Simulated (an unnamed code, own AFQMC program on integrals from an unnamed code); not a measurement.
**NHO (triplet): AFQMC on the coupled-cluster ladder at scale of all distances = 2.430, cc-pVDZ**

How near does AFQMC come to the top of the ladder for NHO (triplet)?

Computed with the unnamed code, Gaussian basis, and an in-house AFQMC program on its integrals; all values are calculated. Level: cc-pVDZ, frozen cores.

Plan: PBE (unrestricted); r2SCAN (unrestricted); PBE0 (unrestricted); B3LYP (unrestricted); wB97M-V (unrestricted); B2PLYP (unrestricted); CCSD(T) on UHF; CCSDT(Q) on UHF; Phaseless AFQMC, CISD trial on UHF; Phaseless AFQMC, single-determinant trial on UHF; CCSD(T) on ROHF; Phaseless AFQMC, CISD trial on ROHF; Phaseless AFQMC, single-determinant trial on ROHF.

3 further runs of the same task are left out: 2 for a known fault of the program, 1 that didn't finish.

## (1) The system

The geometry derives from a PBE0/def2-TZVP stationary point (not a proven minimum). All distances are scaled together.

3 atoms, charge 0, spin multiplicity 3.

Atoms are counted from 1 here; the program's logs count them from 0.

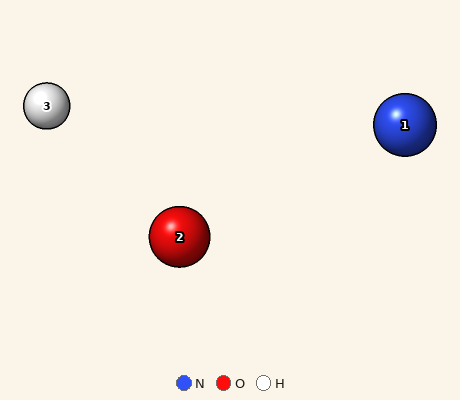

The structure; nitrogen blue, oxygen red, hydrogen white; atoms are numbered from 1 in the order of the file.

## (2) PBE (unrestricted)

in.yaml

```yaml
crystal:
  periodic: [false, false, false]
  atoms:
    - {symbol: N, position_ang: [0.000000, -0.143393, 1.766394]}
    - {symbol: O, position_ang: [0.000000, 0.243835, -1.393362]}
    - {symbol: H, position_ang: [0.000000, -1.877851, -2.429103]}
basis:
  gaussian: {orbitals: cc-pVDZ}
magnetization: {spin_polarized: true, initial_magnetization: 2}
hamiltonian: {xc: {name: PBE}}
output: {orbitals: {seedname: orbitals}}
```

Command:

```bash
> dft run in.yaml --threads 1 --pin off --events-out ev --progress --plain --max-ram 1382MiB
```

Log:

```text
Functional definition: PBE
  name "PBE"
  cite "Perdew, Burke & Ernzerhof, Phys. Rev. Lett. 77, 3865 (1996) doi:10.1103/PhysRevLett.77.3865"
  parent pbe
  parameter kappa = 0.804
  parameter beta = 0.06672455060314922
  exchange = pbe_x(kappa = kappa, mu = beta*pi^2/3)
  correlation = pbe_c(beta = beta)
391 factors; their error is unknown
mean field evaluation 1: about -3506.4147 eV, gradient 6.3e1 eV
mean field evaluation 2: about -3171.0301 eV, gradient 1.4e2 eV
mean field evaluation 4: about -3411.5889 eV, gradient 1.1e2 eV
mean field evaluation 8: about -3536.6567 eV, gradient 2.3e0 eV
mean field evaluation 16: about -3537.7266 eV, gradient 1.6e-5 eV
mean field evaluation 32: about -3537.7266 eV, gradient 7.2e-5 eV
mean field evaluation 64: about -3537.7102 eV, gradient 2.9e-3 eV
mean field evaluation 96: about -3537.6512 eV, gradient 3.4e-1 eV
mean field -3537.72662893 eV, -130.0090556560 hartree, gradient 5.2e-6 eV, S^2 3.807491; 7 other end points of the search recorded, 0 dependent functions left out
reference -3537.72665217 eV, -130.0090565100 hartree; 9, 7 occupied and 24, 26 virtual orbitals, 391 factors
Total energy: -3537.72665217 eV, -130.0090565100 hartree
```

Run time: 2.2 s. Hardware: 1 thread of Arm Neoverse V2, shared host.

From the report: ⟨S²⟩ of the determinant 3.807 (pure triplet: 2.00). The determinant is far from a pure spin state, so its energy mixes those of several spin states (harmless only where they are near-degenerate, as at dissociation).

## (3) r2SCAN (unrestricted)

in.yaml: that of step 2 with these lines changed.

```diff
@@ -9,3 +9,2 @@
 magnetization: {spin_polarized: true, initial_magnetization: 2}
-hamiltonian: {xc: {name: PBE}}
-output: {orbitals: {seedname: orbitals}}
+hamiltonian: {xc: {name: r2SCAN}}
```

Same command.

Log, cut to the lines that bear on the results:

```text
Functional definition: r2SCAN
  name "r2SCAN"
  cite "Furness, Kaplan, Ning, Perdew & Sun, J. Phys. Chem. Lett. 11, 8208 (2020) doi:10.1021/acs.jpclett.0c02405"
  cite "Furness, Kaplan, Ning, Perdew & Sun, J. Phys. Chem. Lett. 11, 9248 (2020) doi:10.1021/acs.jpclett.0c03077"
  parent r2scan
[...]
391 factors; their error is unknown
[...]
mean field -3540.44279265 eV, -130.1088728315 hartree, gradient 6.0e-6 eV, S^2 3.863323; 5 other end points of the search recorded, 0 dependent functions left out
reference -3540.44280010 eV, -130.1088731053 hartree; 9, 7 occupied and 24, 26 virtual orbitals, 391 factors
Total energy: -3540.44280010 eV, -130.1088731053 hartree
```

Wall time 4.2 s (1 thread of Arm Neoverse V2, shared host).

From the report: ⟨S²⟩ of the determinant 3.863 (pure triplet: 2.00). The determinant is far from a pure spin state, so its energy mixes those of several spin states (harmless only where they are near-degenerate, as at dissociation).

## (4) PBE0 (unrestricted)

in.yaml: that of step 3 with these lines changed.

```diff
@@ -9,2 +9,3 @@
 magnetization: {spin_polarized: true, initial_magnetization: 2}
-hamiltonian: {xc: {name: r2SCAN}}
+hamiltonian: {xc: {name: PBE0}}
+output: {orbitals: {seedname: orbitals}}
```

Launched as before.

Log, cut to the lines that bear on the results:

```text
Functional definition: PBE0
  name "PBE0"
  cite "Adamo & Barone, J. Chem. Phys. 110, 6158 (1999) doi:10.1063/1.478522"
  cite "Perdew, Burke & Ernzerhof, Phys. Rev. Lett. 77, 3865 (1996) doi:10.1103/PhysRevLett.77.3865"
  parent pbe
[...]
311 factors; integrals over basis functions are off by at most 1.0e-3 eV
[...]
mean field -3538.32062500 eV, -130.0308846087 hartree, gradient 4.2e-6 eV, S^2 3.902599; 3 other end points of the search recorded, 0 dependent functions left out
reference -3538.32064309 eV, -130.0308852736 hartree; 9, 7 occupied and 24, 26 virtual orbitals, 311 factors
Total energy: -3538.32064309 eV, -130.0308852736 hartree
```

It took 1.6 s on 1 thread of Arm Neoverse V2, shared host.

From the report: ⟨S²⟩ of the determinant 3.903 (pure triplet: 2.00). The determinant is far from a pure spin state, so its energy mixes those of several spin states (harmless only where they are near-degenerate, as at dissociation).

## (5) B3LYP (unrestricted)

in.yaml: that of step 4 with these lines changed.

```diff
@@ -9,3 +9,2 @@
 magnetization: {spin_polarized: true, initial_magnetization: 2}
-hamiltonian: {xc: {name: PBE0}}
-output: {orbitals: {seedname: orbitals}}
+hamiltonian: {xc: {name: B3LYP}}
```

The command is unchanged.

Log, cut to the lines that bear on the results:

```text
Functional definition: B3LYP
  name "B3LYP"
  cite "Stephens, Devlin, Chabalowski & Frisch, J. Phys. Chem. 98, 11623 (1994) doi:10.1021/j100096a001"
  cite "Becke, Phys. Rev. A 38, 3098 (1988) doi:10.1103/PhysRevA.38.3098"
  cite "Lee, Yang & Parr, Phys. Rev. B 37, 785 (1988) doi:10.1103/PhysRevB.37.785"
  cite "Vosko, Wilk & Nusair, Can. J. Phys. 58, 1200 (1980) doi:10.1139/p80-159"
[...]
311 factors; integrals over basis functions are off by at most 1.0e-3 eV
[...]
mean field -3542.05028990 eV, -130.1679472658 hartree, gradient 4.6e-6 eV, S^2 3.868854; 3 other end points of the search recorded, 0 dependent functions left out
reference -3542.05046079 eV, -130.1679535459 hartree; 9, 7 occupied and 24, 26 virtual orbitals, 311 factors
Total energy: -3542.05046079 eV, -130.1679535459 hartree
```

Run time: 1.7 s. Hardware: 1 thread of Arm Neoverse V2, shared host.

From the report: ⟨S²⟩ of the determinant 3.869 (pure triplet: 2.00). The determinant is far from a pure spin state, so its energy mixes those of several spin states (harmless only where they are near-degenerate, as at dissociation).

## (6) wB97M-V (unrestricted)

in.yaml: that of step 5 with these lines changed.

```diff
@@ -9,2 +9,3 @@
 magnetization: {spin_polarized: true, initial_magnetization: 2}
-hamiltonian: {xc: {name: B3LYP}}
+hamiltonian: {xc: {name: wB97M-V}}
+output: {orbitals: {seedname: orbitals}}
```

The command is unchanged.

Log, cut to the lines that bear on the results:

```text
Functional definition: wB97M-V
  name "wB97M-V"
  cite "Mardirossian & Head-Gordon, J. Chem. Phys. 144, 214110 (2016) doi:10.1063/1.4952647"
  cite "Becke, J. Chem. Phys. 107, 8554 (1997) doi:10.1063/1.475007"
  cite "Vydrov & Van Voorhis, J. Chem. Phys. 133, 244103 (2010) doi:10.1063/1.3521275"
  # Of w^i u^j: cxij and so on, Table III.
[...]
  gx(w, u) = 1 - cx + cx01*u + cx10*w
  gss(w, u) = css00 + css04*u^4 + css10*w + css20*w^2 + css43*w^4*u^3
  gos(w, u) = cos00 + cos10*w + (cos20 + cos21*u)*w^2 + (cos60 + cos61*u)*w^6
[...]
      + integral(e_c_pw_mod_opposite_spin*gos(b97_w_opposite, b97_u_opposite)) + vv10(b, c)
311 factors; integrals over basis functions are off by at most 1.0e-3 eV
75 factors; integrals over basis functions are off by at most 4.9e-5 eV
[...]
mean field -3540.87906210 eV, -130.1249054383 hartree, gradient 2.8e-6 eV, S^2 3.903360; 3 other end points of the search recorded, 0 dependent functions left out
reference -3540.87908453 eV, -130.1249062626 hartree; 9, 7 occupied and 24, 26 virtual orbitals, 311 factors
Total energy: -3540.87908453 eV, -130.1249062626 hartree
```

Wall time 9.5 s (1 thread of Arm Neoverse V2, shared host).

From the report: ⟨S²⟩ of the determinant 3.903 (pure triplet: 2.00). The determinant is far from a pure spin state, so its energy mixes those of several spin states (harmless only where they are near-degenerate, as at dissociation).

## (7) B2PLYP (unrestricted)

in.yaml: that of step 6 with these lines changed.

```diff
@@ -9,3 +9,3 @@
 magnetization: {spin_polarized: true, initial_magnetization: 2}
-hamiltonian: {xc: {name: wB97M-V}}
-output: {orbitals: {seedname: orbitals}}
+hamiltonian: {xc: {name: B2PLYP}}
+correlation: {electrons: outside_noble_gas}
```

Same command.

Log, cut to the lines that bear on the results:

```text
Functional definition: B2PLYP
  name "B2PLYP"
  cite "Grimme, J. Chem. Phys. 124, 034108 (2006) doi:10.1063/1.2148954"
  cite "Becke, Phys. Rev. A 38, 3098 (1988) doi:10.1103/PhysRevA.38.3098"
  cite "Lee, Yang & Parr, Phys. Rev. B 37, 785 (1988) doi:10.1103/PhysRevB.37.785"
[...]
311 factors; integrals over basis functions are off by at most 1.0e-3 eV
[...]
mean field -3537.77094376 eV, -130.0106841961 hartree, gradient 1.6e-9 eV, S^2 3.944322; 8 other end points of the search recorded, 0 dependent functions left out
2 core orbitals not correlated: weight in the atoms' cores, before any rotation towards them, 1.000 or more for the frozen orbitals, at most 0.000 for the correlated occupied ones
reference -3537.77105423 eV, -130.0106882556 hartree; 7, 5 occupied and 24, 26 virtual orbitals, 311 factors
second order -5.60061861 eV of doubles, -0.00000000 eV of singles
Total energy: -3539.28322125 eV, -130.0662593688 hartree
```

It took 5.5 s on 1 thread of Arm Neoverse V2, shared host.

From the report: ⟨S²⟩ of the determinant 3.944 (pure triplet: 2.00). The determinant is far from a pure spin state, so its energy mixes those of several spin states (harmless only where they are near-degenerate, as at dissociation).

## (8) CCSD(T) on UHF

in.yaml: that of step 7 with these lines changed.

```diff
@@ -9,3 +9,2 @@
 magnetization: {spin_polarized: true, initial_magnetization: 2}
-hamiltonian: {xc: {name: B2PLYP}}
-correlation: {electrons: outside_noble_gas}
+correlation: {method: ccsd_t, electrons: outside_noble_gas, hamiltonian_folder: ham}
```

Same command.

Log, cut to the lines that bear on the results:

```text
Functional definition: HF
  name "HF"
  cite "Fock, Z. Phys. 61, 126 (1930) doi:10.1007/BF01340294"
  parent pbe
[...]
311 factors; integrals over basis functions are off by at most 1.0e-3 eV
[...]
mean field -3528.85468286 eV, -129.6830176515 hartree, gradient 1.8e-6 eV, S^2 3.979933; 30 other end points of the search recorded, 0 dependent functions left out
determinant -3528.85468286 eV, -129.6830176515 hartree, with singles and doubles -3534.44713223 eV, -129.8885363753 hartree
determinant -3528.84732043 eV, -129.6827470872 hartree, with singles and doubles -3534.43920383 eV, -129.8882450120 hartree
determinant -3528.73089632 eV, -129.6784685802 hartree, with singles and doubles -3534.30884695 eV, -129.8834544850 hartree
determinant -3527.86338560 eV, -129.6465881491 hartree, with singles and doubles -3533.76607764 eV, -129.8635080806 hartree
[...]
determinant -3526.08112425 eV, -129.5810912526 hartree, with singles and doubles -3532.69765670 eV, -129.8242443353 hartree
determinant -3528.85468286 eV, -129.6830176515 hartree, with singles and doubles -3534.45511820 eV, -129.8888298540 hartree
determinant -3528.84732043 eV, -129.6827470872 hartree, with singles and doubles -3534.44715576 eV, -129.8885372399 hartree
determinant -3528.73089632 eV, -129.6784685802 hartree, with singles and doubles -3534.30961502 eV, -129.8834827110 hartree
2 core orbitals not correlated: weight in the atoms' cores, before any rotation towards them, 1.000 or more for the frozen orbitals, at most 0.000 for the correlated occupied ones
reference -3528.85468286 eV, -129.6830176515 hartree; 7, 5 occupied and 24, 26 virtual orbitals, 311 factors
second order -4.73522951 eV of doubles, -0.00000000 eV of singles
cycle   1  -5.60043783 eV  change   -2.5e-6 eV  update   5.7e-6
perturbative correction -0.04675320 eV, -0.0017181485 hartree
Total energy: -3534.50187389 eV, -129.8905480940 hartree
```

Wall time 6.5 s (1 thread of Arm Neoverse V2, shared host).

From the report: ⟨S²⟩ of the determinant 3.980 (pure triplet: 2.00); correlation -5.6472 eV; T1 0.010; largest double amplitude 0.05. The determinant is far from a pure spin state, so its energy mixes those of several spin states (harmless only where they are near-degenerate, as at dissociation).

This run also writes the integrals to the folder ham.

## (9) CCSDT(Q) on UHF

in.yaml: that of step 8 with these lines changed.

```diff
@@ -9,2 +9,2 @@
 magnetization: {spin_polarized: true, initial_magnetization: 2}
-correlation: {method: ccsd_t, electrons: outside_noble_gas, hamiltonian_folder: ham}
+correlation: {method: ccsdt_q, electrons: outside_noble_gas}
```

The command is unchanged.

Log, cut to the lines that bear on the results:

```text
Functional definition: HF
  name "HF"
  cite "Fock, Z. Phys. 61, 126 (1930) doi:10.1007/BF01340294"
  parent pbe
[...]
495 factors; integrals over basis functions are off by at most 1.5e-7 eV
[...]
mean field -3528.85470767 eV, -129.6830185634 hartree, gradient 1.8e-6 eV, S^2 3.979933; 25 other end points of the search recorded, 0 dependent functions left out
determinant -3528.85470767 eV, -129.6830185634 hartree, with singles and doubles -3534.44715604 eV, -129.8885372500 hartree
determinant -3528.84733958 eV, -129.6827477911 hartree, with singles and doubles -3534.43922178 eV, -129.8882456715 hartree
determinant -3528.73093254 eV, -129.6784699112 hartree, with singles and doubles -3534.30888276 eV, -129.8834558007 hartree
determinant -3527.86341900 eV, -129.6465893766 hartree, with singles and doubles -3533.76610859 eV, -129.8635092182 hartree
[...]
determinant -3528.85470767 eV, -129.6830185634 hartree, with singles and doubles -3534.45514027 eV, -129.8888306652 hartree
determinant -3528.84733958 eV, -129.6827477911 hartree, with singles and doubles -3534.44717187 eV, -129.8885378321 hartree
determinant -3528.73093254 eV, -129.6784699112 hartree, with singles and doubles -3534.30965322 eV, -129.8834841149 hartree
2 core orbitals not correlated: weight in the atoms' cores, before any rotation towards them, 1.000 or more for the frozen orbitals, at most 0.000 for the correlated occupied ones
reference -3528.85470767 eV, -129.6830185634 hartree; 7, 5 occupied and 24, 26 virtual orbitals, 495 factors
second order -4.73523474 eV of doubles, -0.00000000 eV of singles
cycle   1  -5.41068597 eV  change   -6.8e-1 eV  update   4.1e-2
[...]
cycle  68  -5.70958824 eV  change   -1.1e-6 eV  update   1.4e-6
perturbative correction -0.00878458 eV, -0.0003228275 hartree
Total energy: -3534.57308050 eV, -129.8931648886 hartree
```

Wall time 27 s (1 thread of Arm Neoverse V2, shared host); peak memory 0.28 GiB.

From the report: ⟨S²⟩ of the determinant 3.980 (pure triplet: 2.00); correlation -5.7184 eV; T1 0.028; largest double amplitude 0.32. The determinant is far from a pure spin state, so its energy mixes those of several spin states (harmless only where they are near-degenerate, as at dissociation).

## (10) Phaseless AFQMC, CISD trial on UHF

It reads the integrals that the CCSD(T) run on this determinant wrote.

Command:

```bash
> afqmc ham --method phaseless --trial cisd --walkers 60 --populations 1 --least-time 40 --time-step 0.005 --steps-per-block 50 --equilibration-blocks 40 --max-blocks 300 --target-error 0.00084 --factor-cut 1e-05 --start spin_pure --seed 483 --release-times 0.24,0.51,0.99,1.62,2.4 --release-step 0.03 --release-every 4 --taylor-order 6
```

Log:

```text
orbitals 31  electrons 7 5  factors 171 of 311
reference energy -129.68301765 Eh
CCSD correlation -0.20581205 Eh in 21 cycles, weight of the determinant in the CISD state 0.9346
energy of the start -129.870488 Eh
 block  time / (1/Eh)  mean weight  energy / Eh
     1     0.250  1.0003  -129.884482
     2     0.500  1.0000  -129.888882
     3     0.750  0.9999  -129.890355
     4     1.000  1.0017  -129.896097
     5     1.250  1.0021  -129.891789
     6     1.500  1.0014  -129.893534
     7     1.750  1.0020  -129.894243
     8     2.000  1.0024  -129.890412
     9     2.250  1.0042  -129.889281
    10     2.500  1.0013  -129.894114
    11     2.750  1.0003  -129.895654
    16     4.000  1.0003  -129.894208
    21     5.250  1.0034  -129.893228
    26     6.500  1.0003  -129.891212
    31     7.750  0.9998  -129.893710
    36     9.000  0.9996  -129.896885
    41    10.250  0.9998  -129.892634
    46    11.500  0.9990  -129.894057
    51    12.750  1.0004  -129.893470
    56    14.000  1.0010  -129.897156
    61    15.250  0.9999  -129.890837
    66    16.500  0.9988  -129.893011
    71    17.750  1.0003  -129.891874
    76    19.000  0.9975  -129.892844
    81    20.250  0.9982  -129.887258
    86    21.500  0.9956  -129.890534
    91    22.750  1.0019  -129.896786
    96    24.000  1.0023  -129.899035
   101    25.250  0.9990  -129.891858
   106    26.500  1.0017  -129.890383
   111    27.750  1.0021  -129.892679
   116    29.000  0.9960  -129.892560
   121    30.250  1.0002  -129.895298
   126    31.500  0.9994  -129.894500
   131    32.750  1.0000  -129.897032
   136    34.000  1.0021  -129.896786
   141    35.250  0.9998  -129.893240
   146    36.500  0.9992  -129.892430
   151    37.750  0.9981  -129.894942
   156    39.000  0.9974  -129.892403
   161    40.250  1.0010  -129.891407
   166    41.500  0.9984  -129.893463
   171    42.750  0.9931  -129.903593
   176    44.000  0.9994  -129.892473
   181    45.250  1.0025  -129.890736
   186    46.500  0.9990  -129.891237
   191    47.750  0.9983  -129.886522
   196    49.000  0.9994  -129.895332
blocks merged  error / Eh  count
     1  0.000259  160
     2  0.000306  80
     4  0.000359  40
     8  0.000418  20
    16  0.000562  10
released: time / (1/Eh)  energy / Eh  error  mean overlap
  0.24  -129.892773  0.000404  1.0260
  0.51  -129.893383  0.000258  1.0237
  0.99  -129.892952  0.000418  1.0630
  1.62  -129.893461  0.000428  1.0744
  2.40  -129.893151  0.000771  1.0493
energy -129.893095 +/- 0.000418 Eh
```

Energy -3534.5712 ± 0.0114 eV. Caveats: constraint bias not in the error. The error still grows with block length (0.0098 to 0.0153 eV), so the bar may be too small.

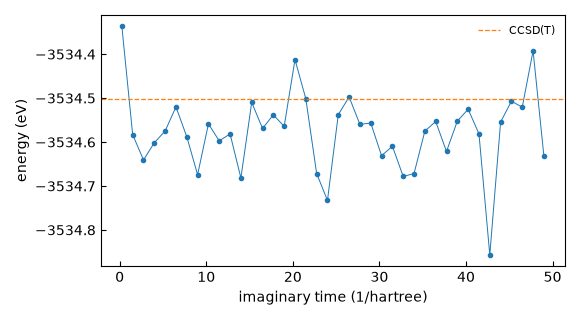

Block energies along the walk.

## (11) Phaseless AFQMC, single-determinant trial on UHF

It reads the integrals that the CCSD(T) run on this determinant wrote.

Command:

```bash
> afqmc ham --method phaseless --trial hf --walkers 120 --populations 1 --least-time 40 --time-step 0.005 --steps-per-block 20 --equilibration-blocks 160 --max-blocks 600 --target-error 0.00252 --factor-cut 1e-05 --start spin_pure --seed 9926 --taylor-order 6
```

Log:

```text
orbitals 31  electrons 7 5  factors 171 of 311
reference energy -129.68301765 Eh
CCSD correlation -0.20581205 Eh in 21 cycles, weight of the determinant in the CISD state 0.9346
energy of the start -129.687708 Eh
 block  time / (1/Eh)  mean weight  energy / Eh
     1     0.100  1.0013  -129.760965
     2     0.200  1.0020  -129.805954
     3     0.300  1.0007  -129.833124
     4     0.400  1.0032  -129.848354
     5     0.500  1.0001  -129.850326
     6     0.600  1.0002  -129.870173
     7     0.700  0.9985  -129.897421
     8     0.800  1.0023  -129.914612
     9     0.900  0.9992  -129.906385
    10     1.000  1.0005  -129.898690
    15     1.500  1.0013  -129.917011
    29     2.900  1.0016  -129.894322
    43     4.300  0.9983  -129.901680
    57     5.700  1.0004  -129.900475
    71     7.100  1.0019  -129.887703
    85     8.500  0.9992  -129.906951
    99     9.900  1.0003  -129.891366
   113    11.300  0.9990  -129.905672
   127    12.700  0.9992  -129.903529
   141    14.100  0.9996  -129.912354
   155    15.500  0.9990  -129.889070
   169    16.900  0.9987  -129.913025
   183    18.300  1.0013  -129.886597
   197    19.700  1.0010  -129.900490
   211    21.100  0.9998  -129.903509
   225    22.500  1.0030  -129.896424
   239    23.900  1.0009  -129.872730
   253    25.300  1.0018  -129.879673
   267    26.700  1.0007  -129.904392
   281    28.100  1.0013  -129.888503
   295    29.500  0.9995  -129.898355
   309    30.900  1.0050  -129.871303
   323    32.300  1.0006  -129.880848
   337    33.700  1.0010  -129.899815
   351    35.100  1.0013  -129.873437
   365    36.500  1.0005  -129.879831
   379    37.900  0.9979  -129.872763
   393    39.300  0.9992  -129.893391
   407    40.700  1.0021  -129.887672
   421    42.100  0.9995  -129.886126
   435    43.500  0.9985  -129.913019
   449    44.900  1.0008  -129.867079
   463    46.300  1.0001  -129.905322
   477    47.700  1.0019  -129.912631
   491    49.100  1.0010  -129.915191
   505    50.500  1.0034  -129.876161
   519    51.900  0.9901  -129.899864
   533    53.300  0.9983  -129.900797
   547    54.700  1.0009  -129.901644
blocks merged  error / Eh  count
     1  0.000869  400
     2  0.001142  200
     4  0.001478  100
     8  0.001760  50
    16  0.002037  25
    32  0.001837  12
energy -129.893421 +/- 0.002037 Eh
```

Energy -3534.5800 ± 0.0554 eV. Caveats: constraint bias not in the error.

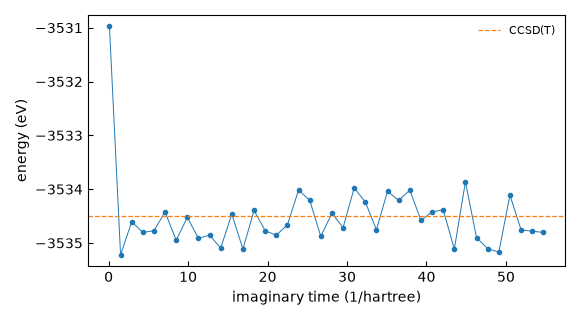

Block energies along the walk.

(Continued in part 2 of 2.)
